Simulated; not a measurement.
## Run report: C$_{2}$H$_{5}$NSi, single-point calculation

C$_{2}$H$_{5}$NSi, computed with RKS wB97M-V/def2-TZVPP.

The geometry comes from this level: PBE0-D4/def2-TZVP.

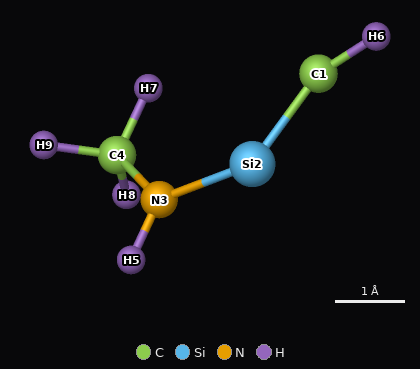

**Figure 1.** The structure as given in the input (ball-and-stick view, seen at a tilt; atoms are numbered from 1 in the order of the input). Bond lengths as drawn: C–H 1.08 to 1.09 Å, C–N 1.45 Å, C–Si 1.65 Å, H–N 1.01 Å and N–Si 1.69 Å.

Input file
```yaml
crystal:
  periodic: [false, false, false]
  atoms:
    - {symbol: C, position_ang: [1.851808, 0.695843, -0.508328]}
    - {symbol: Si, position_ang: [1.140212, -0.593560, 0.229433]}
    - {symbol: N, position_ang: [-0.463265, -0.899561, 0.662096]}
    - {symbol: C, position_ang: [-1.610462, -0.036393, 0.435552]}
    - {symbol: H, position_ang: [-0.682522, -1.794447, 1.067099]}
    - {symbol: H, position_ang: [2.779766, 1.127177, -0.847562]}
    - {symbol: H, position_ang: [-1.264959, 0.930743, 0.073620]}
    - {symbol: H, position_ang: [-2.290237, -0.457045, -0.311888]}
    - {symbol: H, position_ang: [-2.166699, 0.126443, 1.363124]}
basis:
  gaussian: {orbitals: def2-TZVPP}
hamiltonian: {xc: {name: wB97M-V}}
```

Machine: 2 threads of Arm Neoverse V1, 23 GiB of memory available, shared host.

Launched with:
```bash
dft run in.yaml --threads 2 --pin off --events-out ev --progress --plain --max-ram 4352MiB
```

What the program printed
```
Functional definition: wB97M-V
  name "wB97M-V"
  cite "Mardirossian & Head-Gordon, J. Chem. Phys. 144, 214110 (2016) doi:10.1063/1.4952647"
  cite "Becke, J. Chem. Phys. 107, 8554 (1997) doi:10.1063/1.475007"
  cite "Vydrov & Van Voorhis, J. Chem. Phys. 133, 244103 (2010) doi:10.1063/1.3521275"
  # Of w^i u^j: cxij and so on, Table III.
  parameter omega = 0.3/bohr
  parameter cx = 0.15
  parameter cx01 = 1.007
  parameter cx10 = 0.259
  parameter css00 = 0.443
  parameter css04 = -1.437
  parameter css10 = -4.535
  parameter css20 = -3.390
  parameter css43 = 4.278
  parameter cos00 = 1.000
  parameter cos10 = 1.358
  parameter cos20 = 2.924
  parameter cos21 = -8.812
  parameter cos60 = -1.390
  parameter cos61 = 9.142
  parameter b = 6.0
  parameter c = 0.01
  gx(w, u) = 1 - cx + cx01*u + cx10*w
  gss(w, u) = css00 + css04*u^4 + css10*w + css20*w^2 + css43*w^4*u^3
  gos(w, u) = cos00 + cos10*w + (cos20 + cos21*u)*w^2 + (cos60 + cos61*u)*w^6
  exchange = spin_sum(e_x_unif_sr(omega)*gx(b97_w, b97_u_x)) + cx*exact_x_sr(omega) + exact_x_lr(omega)
  correlation = spin_sum(e_c_pw_mod_same_spin*gss(b97_w, b97_u_same))
      + integral(e_c_pw_mod_opposite_spin*gos(b97_w_opposite, b97_u_opposite)) + vv10(b, c)
1101 factors; their error is unknown
265 factors; integrals over basis functions are off by at most 1.1e-5 eV
mean field evaluation 1: about -11509.3536 eV, gradient 6.3e1 eV
mean field evaluation 2: about -11503.4681 eV, gradient 7.4e1 eV
mean field evaluation 4: about -11518.6804 eV, gradient 6.5e0 eV
mean field evaluation 8: about -11518.8018 eV, gradient 1.2e-1 eV
mean field evaluation 16: about -11518.8039 eV, gradient 2.1e-3 eV
mean field -11518.80389081 eV, -423.3082352615 hartree, gradient 1.9e-5 eV, S^2 0.000000; 0 other end points of the search recorded, 0 dependent functions left out
reference -11518.80393717 eV, -423.3082369654 hartree; 19, 19 occupied and 186, 186 virtual orbitals, 1101 factors
Total energy: -11518.80393717 eV, -423.3082369654 hartree
```

Key numbers

| quantity | value |
| --- | --- |
| outcome | converged |
| total energy | −11518.8039 eV |
| SCF solution under orbital rotations | stable |
| wall time | 11 s (CPU time 22 s) |
| peak memory | 0.42 GiB |
